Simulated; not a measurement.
# Na3Li3Se: what a guessed cell relaxes into, part 2 of 2

Where does this trial cell of Na3Li3Se go when cell and atoms are let free?

DFT PBE, scalar-relativistic, plane waves, PAW.

**4. Relaxation on the finer mesh**

The end of the coarse run is made exact in the group found at a tolerance of 0.06 Å and reduced to its primitive cell.

Input file input.yaml:

```yaml
crystal:
  lattice:
    - [5.8947543516, 0.0, 0.0]
    - [0.0, 5.8947543516, 0.0]
    - [0.0, 0.0, 5.8947543516]
  atoms:
    - { symbol: Na, position: [0.0, 0.5, 0.0] }
    - { symbol: Na, position: [0.0, 0.0, 0.5] }
    - { symbol: Na, position: [0.5, 0.0, 0.0] }
    - { symbol: Li, position: [0.5, 0.5, 0.0] }
    - { symbol: Li, position: [0.0, 0.5, 0.5] }
    - { symbol: Li, position: [0.5, 0.0, 0.5] }
    - { symbol: Se, position: [0.0, 0.0, 0.0] }
basis:
  ecutwfc: 420
kpoints:
  mp_grid: { grid: [6, 6, 6] }
hamiltonian:
  xc: pbe
scf:
  occupations: { method: gaussian, width: 0.1 }
output:
  forces: true
  stress: true
  eigenvalues: true
  write_density: true
  write_potential: true
  elf: true
  volumetric_format: npy
relax:
  adjacent_minimum: "off"
  f_tol: 0.01
  max_steps: 80
  cell: { stress_tol: 0.05 }
```

On the command line:

```sh
$ dft run input.yaml --threads 1 --pin off --max-ram 2048MiB --backend cpu --events-out ev --progress --plain --runs-dir out
```

What it wrote, cut to the lines that bear on the results:

```text
Warning: RAYON_NUM_THREADS=1 ignored (pool sized by the plan → 1); use --threads N
[...]
Pseudopotentials: kind: paw
Pseudopotential: Na, paw, valence charge 9, recommended cutoff 420 eV (normal), Na.paw
Pseudopotential: Li, paw, valence charge 3, recommended cutoff 420 eV (normal), Li.paw
Pseudopotential: Se, paw, valence charge 16, recommended cutoff 420 eV (normal), Se.paw
Functional definition: PBE
[...]
Crystal: 7 atoms, lattice volume = 204.832 Å³
Basis set: ecut = 420 eV, 3959 PW (Γ), exchange–correlation on 80×80×80 points (8 copies of the dense FFT grid, shifted against one another)
Bands: 33, of which v1, the nominal top of the filled ones, is band 26 counted from 1 (25 counted from 0)
Symmetry: 48 space group operations
Space group: Pm-3m (ITA 221), of the structure as read, at distance tolerance 5.9e-5 Å
k-points: 20 of 216
[...]
  P = ⅓ Tr σ = 0.0039 GPa (0.039 kbar)
--- Band table (eV; the first three rows and the last of 20) ---
[...]
--- Relaxed structure (3 steps of the walk, 3 accepted, 1 SCFs on fresh bases) ---
  F+E_penalty+E_count = -10542.26586128 eV   max|allowed force component| = 1.269e-29 eV/Å   (the final SCF, on the basis selected at the relaxed cell)
  cell:  # Å, volume = 210.2747 Å³
    - [5.946512587440781, -1.4444474582904269e-34, 3.851859888774472e-34]
    - [-1.4444474582904269e-34, 5.946512587440781, 0.0]
    - [3.851859888774472e-34, 0.0, 5.946512587440781]
  atoms:
    - { symbol: Na, position: [2.2781844559412848e-46, 0.5, 4.24499230509091e-47] }
    - { symbol: Na, position: [5.051471846780048e-46, 2.7176794486550764e-46, 0.5] }
    - { symbol: Na, position: [0.5, -1.0462002904713881e-46, 1.3159089773667916e-46] }
    - { symbol: Li, position: [0.5, 0.5, 2.827785063277543e-48] }
    - { symbol: Li, position: [-5.150631417524468e-46, 0.5, 0.5] }
    - { symbol: Li, position: [0.5, -4.518843295352875e-47, 0.5] }
    - { symbol: Se, position: [-2.5752953317551526e-46, -1.145263548977652e-46, -6.650487944642428e-47] }
```

Run time: 63 s. Hardware: 1 thread of Arm Neoverse N1, shared host; peak memory 0.47 GiB.

Step by step:

```
step  energy from step 1 (eV/cell)  largest force component (eV/Å)  pressure (GPa)  volume (Å³)
   1                        0.0000                          0.0000            0.33       204.83
   2                       -0.0047                          0.0000            0.12       208.18
   3                       -0.0055                          0.0000            0.00       210.27
   4                       -0.0056                          0.0000            0.00       210.27
```

Step 1 is the start. Step 4 repeats the geometry before it on a plane-wave basis chosen anew for that cell, so its energy need not be comparable with the rows above.

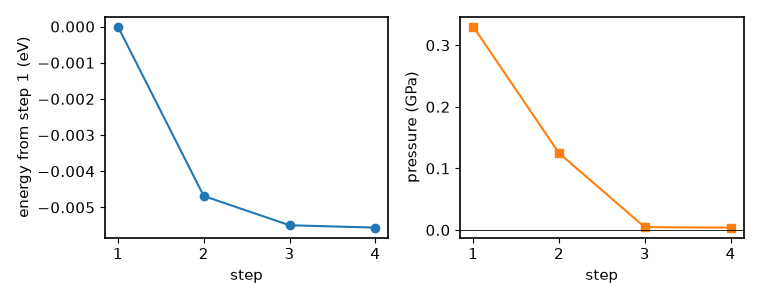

Energy and pressure along the relaxation.

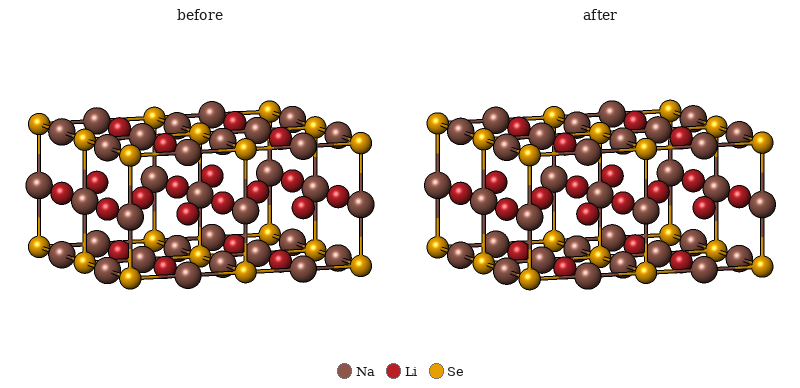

Before and after, at one scale. The change is too small to see at this scale.

|  | before | after | change |
| --- | --- | --- | --- |
| a (Å) | 5.895 | 5.947 | +0.9 % |
| b (Å) | 5.895 | 5.947 | +0.9 % |
| c (Å) | 5.895 | 5.947 | +0.9 % |
| volume (Å³/atom) | 29.26 | 30.04 | +2.7 % |
| shortest distance (Å) | 2.947 | 2.973 | +0.9 % |
| space group (0.01 Å) | Pm-3m | Pm-3m | same |

Forces and stress were held to the start's 48 operations: a distortion of lower symmetry was not tested.

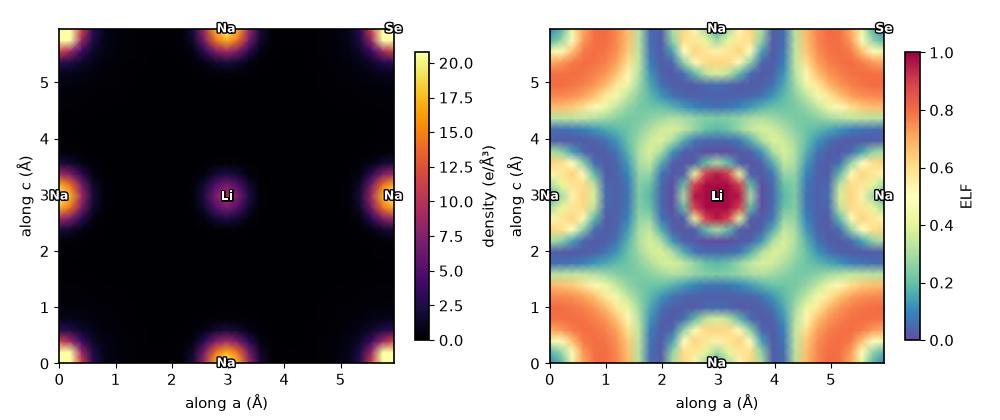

Density (left) and ELF (right) in a lattice plane of the grid's cell (edges 5.95 and 5.95 Å, at 0.000 of the third edge), which holds Na and Li and Se. Only atoms in the plane are labelled; the density scale stops at 20.75 e/Å³. Both are smooth fields of the valence electrons: close to the nuclei they are not physical.

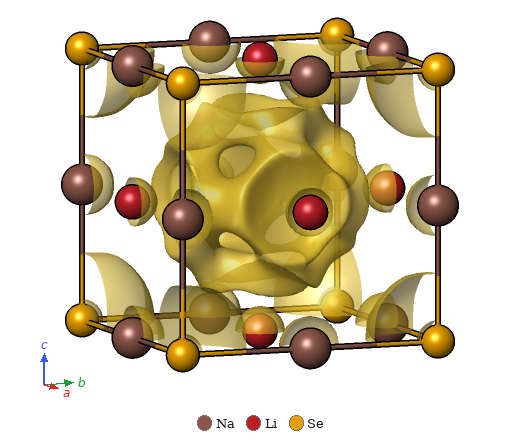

Surface of ELF = 0.53, drawn in one cell.

Outside the cores ELF peaks at 0.80 in the shell around Se, 1.0 Å from Se; 0.59 between the atoms, 1.7 Å from Li.

**5. Outcome**

The summary covers parts 1 to 2. Changes of volume or cell count from the first structure of part 1.

```
                              quantity                                                                      value
symmetry at the end (tolerance 0.05 Å)                                                space group Pm-3m (No. 221)
                     conventional cell  a = 5.947 Å, b = 5.947 Å, c = 5.947 Å, α = 90.00°, β = 90.00°, γ = 90.00°
                                volume                                                              30.04 Å³/atom
              energy over the elements                                                              +0.02 eV/atom
                       gap on the mesh                                                               none (metal)
```

**Reading.** The space group Pm-3m (No. 221) is kept, and the volume per atom grows by 65.1 % from the first guess. The formation energy of this structure is too near zero to say whether it is bound against the elements. No finished test with a distortion of lower symmetry is shown, so the end may be a saddle point. Spin polarisation is off in the runs that give these values; a magnetic solution could lie lower.
